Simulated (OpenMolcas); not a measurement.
**Run report: GeNH4O (charge −1), single-point calculation**

System: GeNH4O, charge −1.
Method: BHLYP/def2-SVPD, RKS (OpenMolcas 26.06).

The geometry is that of the parent species in another charge or spin state. The geometry comes from this level: PBE0-D4/def2-TZVP.

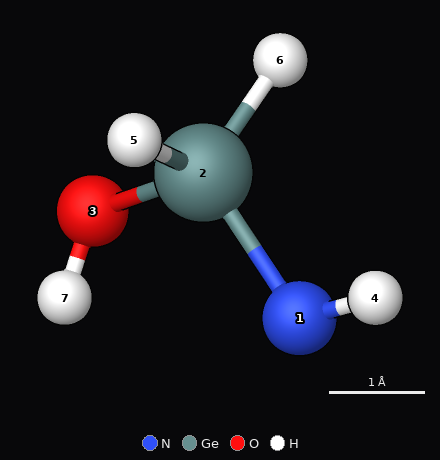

Fig. 1: The structure (ball-and-stick view, seen at a tilt; atoms are numbered from 1 in the order of the input). Sticks mark near contacts.

Input:
```
&GATEWAY
  BasLib=$CurrDir
  Coord
  7
  angstrom
  N       -1.180000      -0.629600      -0.704300
  Ge       0.091800       0.357900       0.227300
  O        1.488100      -0.708500       0.454200
  H       -2.073700      -0.127300      -0.724700
  H        0.468500       1.575300      -0.644200
  H       -0.348300       0.758200       1.642900
  H        1.614800      -1.294000      -0.296700
  Basis=def2-SVPD
  Group=NoSym

&SEWARD
  GridInput
  Grid=UltraFine
  End of Grid

&SCF
  Charge=-1
  KSDFT=HYB_GGA_XC_BHANDHLYP
  Thresholds=1e-10 1e-07 1e-07 1e-05
  PrOrbitals=0
```

Command:
```bash
export MOLCAS_MEM=1860
pymolcas mol.inp > mol.log
```

What the program printed:
```
--- Start Module: gateway ---

                                              &GATEWAY

                       available to each process: 1.9 GB of memory, 1 thread

 Basis Set     1 Label: N.DEF2-SVPD
 Basis set is read from library:.
 basistype.tbl is not found

 Basis Set     2 Label: GE.DEF2-SVPD
 Basis set is read from library:.
 basistype.tbl is not found

 Basis Set     3 Label: O.DEF2-SVPD
 Basis set is read from library:.
 basistype.tbl is not found

 Basis Set     4 Label: H.DEF2-SVPD
 Basis set is read from library:.
 basistype.tbl is not found

++    Symmetry information:
      ---------------------

                    Character Table for C1

                             E
                    a        1  x, y, xy, Rz, z, xz, Ry, yz, Rx, I
--

++    Basis set information:
      ----------------------

      Basis set label: N.DEF2-SVPD.........

      Electronic valence basis set:
      ------------------
      Associated Effective Charge   7.000000 au
      Associated Actual Charge      7.000000 au
      Nuclear Model: Point charge

      Shell  nPrim  nBasis  Cartesian Spherical Contaminant
         s       8       4        X
         p       4       2        X
         d       2       2                 X

      Basis set label: GE.DEF2-SVPD.........

      Electronic valence basis set:
      ------------------
      Associated Effective Charge  32.000000 au
      Associated Actual Charge     32.000000 au
      Nuclear Model: Point charge

      Shell  nPrim  nBasis  Cartesian Spherical Contaminant
         s      15       6        X
         p      10       4        X
         d       7       4                 X

      Basis set label: O.DEF2-SVPD.........

      Electronic valence basis set:
      ------------------
      Associated Effective Charge   8.000000 au
      Associated Actual Charge      8.000000 au
      Nuclear Model: Point charge

      Shell  nPrim  nBasis  Cartesian Spherical Contaminant
         s       8       4        X
         p       5       3        X
         d       2       2                 X

      Basis set label: H.DEF2-SVPD.........

      Electronic valence basis set:
      ------------------
      Associated Effective Charge   1.000000 au
      Associated Actual Charge      1.000000 au
      Nuclear Model: Point charge

      Shell  nPrim  nBasis  Cartesian Spherical Contaminant
         s       4       2        X
         p       2       2        X
--

++    Molecular structure info:
      -------------------------

                    ************************************************
                    **** Cartesian Coordinates / bohr, angstrom ****
                    ************************************************

     Center  Label                x              y              z                     x              y              z
        1      N1              -2.229877      -1.189772      -1.330934             -1.180000      -0.629600      -0.704300
        2      GE2              0.173477       0.676333       0.429535              0.091800       0.357900       0.227300
        3      O3               2.812101      -1.338871       0.858314              1.488100      -0.708500       0.454200
        4      H4              -3.918725      -0.240562      -1.369485             -2.073700      -0.127300      -0.724700
        5      H5               0.885337       2.976886      -1.217362              0.468500       1.575300      -0.644200
        6      H6              -0.658192       1.432790       3.104631             -0.348300       0.758200       1.642900
        7      H7               3.051530      -2.445306      -0.560682              1.614800      -1.294000      -0.296700

                    ***************************************
                    *    InterNuclear Distances / bohr    *
                    ***************************************

               1 N1            2 GE2           3 O3            4 H4            5 H5            6 H6
    1 N1       0.000000
    2 GE2      3.515353        0.000000
    3 O3       5.498780        3.347721        0.000000
    4 H4       1.937703        4.563254        7.174496        0.000000
    5 H5       5.203699        2.917457        5.162035        5.783954        0.000000
    6 H6       5.387232        2.901731        4.977046        5.783502        4.842141        0.000000
    7 H7       5.482965        4.359856        1.815233        7.355237        5.875694        6.498937

               7 H7
    7 H7       0.000000

                    *******************************************
                    *    InterNuclear Distances / angstrom    *
                    *******************************************

               1 N1            2 GE2           3 O3            4 H4            5 H5            6 H6
    1 N1       0.000000
    2 GE2      1.860245        0.000000
    3 O3       2.909829        1.771538        0.000000
    4 H4       1.025388        2.414770        3.796580        0.000000
    5 H5       2.753679        1.543852        2.731631        3.060736        0.000000
    6 H6       2.850800        1.535530        2.633739        3.060498        2.562351        0.000000
    7 H7       2.901460        2.307136        0.960580        3.892224        3.109283        3.439089

               7 H7
    7 H7       0.000000

                    **************************************
                    *    Valence Bond Angles / degree    *
                    **************************************
                          Atom centers                 Phi
                      5 H5       2 GE2      6 H6       112.63
--

            Nuclear Potential Energy            203.94855753 au

--- Stop Module: gateway /rc=_RC_ALL_IS_WELL_ ---

--- Start Module: seward ---

                                              &SEWARD

                       available to each process: 1.9 GB of memory, 1 thread

               SEWARD will generate:
                  Multipole Moment integrals up to order  2
                  Kinetic Energy integrals
                  Nuclear Attraction integrals (point charge)
                  One-Electron Hamiltonian integrals
                  Velocity integrals
                  Orbital angular momentum around (  0.2402   0.1265   0.2483 )
                  Velocity quadrupole around (  0.2402   0.1265   0.2483 )
                  Two-Electron Repulsion integrals

                   Integrals are discarded if absolute value <: 1.00E-14
                   Integral cutoff threshold is set to       <: 1.00E-16

            Nuclear Potential Energy            203.94855753 au

      Basis set specifications :
      Symmetry species         a
      Basis functions          113

--- Stop Module: seward /rc=_RC_ALL_IS_WELL_ ---
--- Module seward spent 7 seconds ---

--- Start Module: scf ---

                                                &SCF

                       available to each process: 1.9 GB of memory, 1 thread

 ###############################################################################
 ###     Minimized-density-differences option turned off!                    ###
 ###############################################################################
++    Input section:
      --------------

      Header of the integral files:

      Cartesian coordinates in angstrom:
      -----------------------------------------------------
      No.  Label        X            Y            Z
      -----------------------------------------------------
       1   N1        -1.18000000  -0.62960000  -0.70430000
       2   GE2        0.09180000   0.35790000   0.22730000
       3   O3         1.48810000  -0.70850000   0.45420000
       4   H4        -2.07370000  -0.12730000  -0.72470000
       5   H5         0.46850000   1.57530000  -0.64420000
       6   H6        -0.34830000   0.75820000   1.64290000
       7   H7         1.61480000  -1.29400000  -0.29670000
      -----------------------------------------------------
      Nuclear repulsion energy =  203.94855753
--

++    Orbital specifications:
      -----------------------

      Symmetry species               1
                                     a
      Frozen orbitals                0
      Aufbau                        26
      Start temperature = 0.500
      End temperature   = 0.010
      Temperature Factor= 0.460
      Deleted orbitals               0
      Total number of orbitals     113
      Number of basis functions    113
--

      Molecular charge                          -1.000

      Numerical integration parameters
      --------------------------------
      Radial quadrature type:                         MHL
      Size of radial grid:                            99
      Lebedev angular grid:                           41
      Angular grid pruned with the crowding factor:  1.00E+10
                                 and fading factor:  1.00E+01
      Screening threshold for integral computation:   1.00E-11
      Radial quadrature accuracy:                     1.00E-25
      Maximum batch size:                             128
      AO values are stored on disk
      The same grid will be used for all iterations.

      DFT functional specifications
      -----------------------------
      Using Libxc version: 6.2.2
      Please cite the following reference:
      S. Lehtola, C. Steigemann, M. J.T. Oliveira, and M. A.L. Marques.,  SoftwareX 7, 1–5 (2018) doi:10.1016/j.softx.2017.11.002

      * BHandHLYP
        - Defined through Gaussian implementation. doi:

++    Optimization specifications:
      ----------------------------

      SCF Algorithm: Conventional
      D(i)-D(i-1) density differences are used
      Number of density matrices in core                 5
      Maximum number of NDDO SCF iterations            400
      Maximum number of HF SCF iterations              400
      Threshold for SCF energy change             1.00E-10
      Threshold for density matrix                1.00E-07
      Threshold for Fock matrix                   1.00E-07
      Threshold for linear dependence             1.00E-09
      Threshold at which DIIS is turned on        1.50E-01
      Maximum depth in the DIIS procedure                5
      Maximum depth in the BFGS Hessian update          30
      Threshold at which QNR/C2DIIS is turned on  7.50E-02
      Threshold for Norm(delta) (QNR/C2DIIS)      1.00E-05
      All orbitals punched on: SCFORB
--

      Input vectors read from INPORB
      Orbital file label: *Guess orbitals

++ Convergence information
                                   [...]      iterations: Energy and convergence statistics

Iter     Tot. [...]      One-elec.       Two-elec.     Energy      Max Dij or  Max Fij      DNorm      TNorm      AccCon     Time
         Energy          Energy          Energy        Change      Delta Norm                                                in Sec.

 The total and one-electron energies are shifted by a value of      2000. a.u.

   1  -204.127484527 -1522.924862001  1114.848819940   0.00E+00    1.52E-01*   3.03E+00*    1.22E+01   3.56E+02   None         4.
   2  -202.679943455 -1518.107991618  1111.479490629   1.45E+00*   9.65E-02*   1.28E-01*    1.54E+02   3.54E+02   EDIIS        2.
   3  -207.879246615 -1549.801309988  1137.973505839  -5.20E+00*   1.70E-01*   1.11E-01*    1.73E+01   3.59E+02   EDIIS        2.
   4  -208.519375532 -1527.753997840  1115.286064774  -6.40E-01*   1.91E-01*   1.65E-01*    1.33E+01   3.56E+02   EDIIS        3.
   5  -208.646837547 -1554.543012363  1141.947617281  -1.27E-01*   9.91E-02*   1.29E-01*    1.37E+01   3.60E+02   EDIIS        2.
   6  -208.906195150 -1539.439434079  1126.584681395  -2.59E-01*   1.20E-01*   7.01E-02*    5.49E+00   3.57E+02   EDIIS        2.
   7  -208.893777498 -1544.390110736  1131.547775704   1.24E-02*   1.25E-02*   3.70E-02*    7.61E-01   3.58E+02   EDIIS        2.
   8  -208.939913184 -1542.410867917  1129.522397200  -4.61E-02*   6.97E-03*   6.11E-03*    1.04E-01   3.58E+02   EDIIS        2.
   9  -208.939770692 -1541.563348139  1128.675019913   1.42E-04*   1.46E-03*   3.57E-03*    1.29E-01   3.58E+02   EDIIS        2.

       Fermi aufbau procedure completed!
      nOcc=   26

  10  -208.940224420 -1541.923528047  1129.034746093  -4.54E-04*   1.20E-03*   7.35E-04*    2.26E-02   3.58E+02   c2DIIS       2.
  11  -208.940224997 -1542.020086868  1129.131304337  -5.77E-07*   2.52E-03*   4.56E-04*    1.60E-02   3.58E+02   QNRc2DIIS    2.
  12  -208.940221118 -1541.968722722  1129.079944071   3.88E-06*   1.57E-03*   7.21E-04*    1.76E-02   3.58E+02   QNRc2DIIS    2.
  13  -208.940228742 -1541.982242158  1129.093455882  -7.62E-06*   1.65E-04*   8.93E-05*    1.25E-02   3.58E+02   QNRc2DIIS    2.
  14  -208.940228810 -1541.993240632  1129.104454289  -6.75E-08*   9.51E-05*   2.76E-05*    1.13E-03   3.58E+02   QNRc2DIIS    2.
  15  -208.940228819 -1541.992251952  1129.103465599  -9.07E-09*   2.51E-05*   1.38E-05*    7.40E-04   3.58E+02   QNRc2DIIS    2.
  16  -208.940228821 -1541.990952682  1129.102166327  -2.70E-09*   2.34E-06    2.70E-07*    1.23E-04   3.58E+02   QNRc2DIIS    2.
  17  -208.940228821 -1541.990957619  1129.102171264  -8.19E-12    9.08E-07    8.42E-08     1.48E-05   3.58E+02   QNRc2DIIS    2.

       Convergence after  17 Iterations
--

 *****************************************************************************************************************************
 *                                             SCF/KS-DFT Program, Final results                                             *
 *                                                       Final Results                                                       *
 *****************************************************************************************************************************

::    Total KS-DFT energy                           -2208.9402288214
      One-electron energy                           -3541.9909576187
      Two-electron energy                            1129.1021712636
      Nuclear repulsion energy                        203.9485575338
      Kinetic energy (interpolated)                  2205.2121379776
      Virial theorem                                    1.0016905815
      Total spin, S(S+1)                                0.0000000000
      Total spin, S                                     0.0000000000
      Max non-diagonal density matrix element           0.0000005193
      Max non-diagonal Fock matrix element              0.0000000285

      No orbitals printed

++    Molecular charges:
      ------------------

      Mulliken charges per centre
      ---------------------------

                N1      GE2     O3      H4      H5      H6      H7
      Total    7.4863 31.5371  8.9165  1.2057  1.0158  1.0201  0.8185

      N-E     -0.4863  0.4629 -0.9165 -0.2057 -0.0158 -0.0201  0.1815

      Total electronic charge=   52.000000

      Total            charge=   -1.000000
--

++    Molecular properties:
      ---------------------

      Charge (e):
                      =   -1.0000
      Dipole Moment (debye):
      Origin of the operator (angstrom)=    0.1271    0.0669    0.1314
                   X=  2.5635E+00               Y=  2.4275E+00               Z=  1.4558E+00           Total=  3.8189E+00
      Center of Charge (angstrom)
                     X=   -0.40659145               Y=   -0.43844519               Z=   -0.17171891
      Quadrupole Moment (debye*angstrom):
      Origin of the operator (angstrom)=    0.1271    0.0669    0.1314
                  XX= -4.2453E+01              XY= -5.2099E+00              XZ= -6.0444E+00              YY= -3.9359E+01
                  YZ= -7.2351E-01              ZZ= -4.0692E+01
      In traceless form (debye*angstrom)
                  XX= -2.4275E+00              XY= -7.8148E+00              XZ= -9.0665E+00              YY=  2.2136E+00
                  YZ= -1.0853E+00              ZZ=  2.1394E-01
--

--- Stop Module: scf /rc=_RC_ALL_IS_WELL_ ---
--- Module scf spent 49 seconds ---

.##################.
.# Happy landing! #.
.##################.

    Timing: Wall=56.89 User=48.66 System=8.17
```

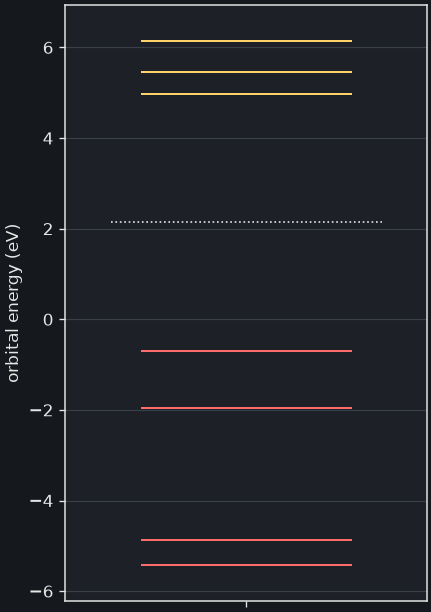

Fig. 2: Orbital energies near the frontier; the dotted line parts filled from empty levels, and levels within 0.02 eV of each other stand side by side. Highest filled −0.69 eV, lowest empty 4.98 eV, 5.67 eV apart.

Results in brief:

```csv
quantity,value
outcome,converged
total energy,−2208.940229 hartree
basis functions,113
HOMO,−0.69 eV
LUMO,4.98 eV
hardware,"1 thread of Intel Xeon @ 2.50GHz (Skylake/Cascade Lake), 96 GiB of memory available, shared host"
wall time,57 s
peak memory,0.68 GiB
```
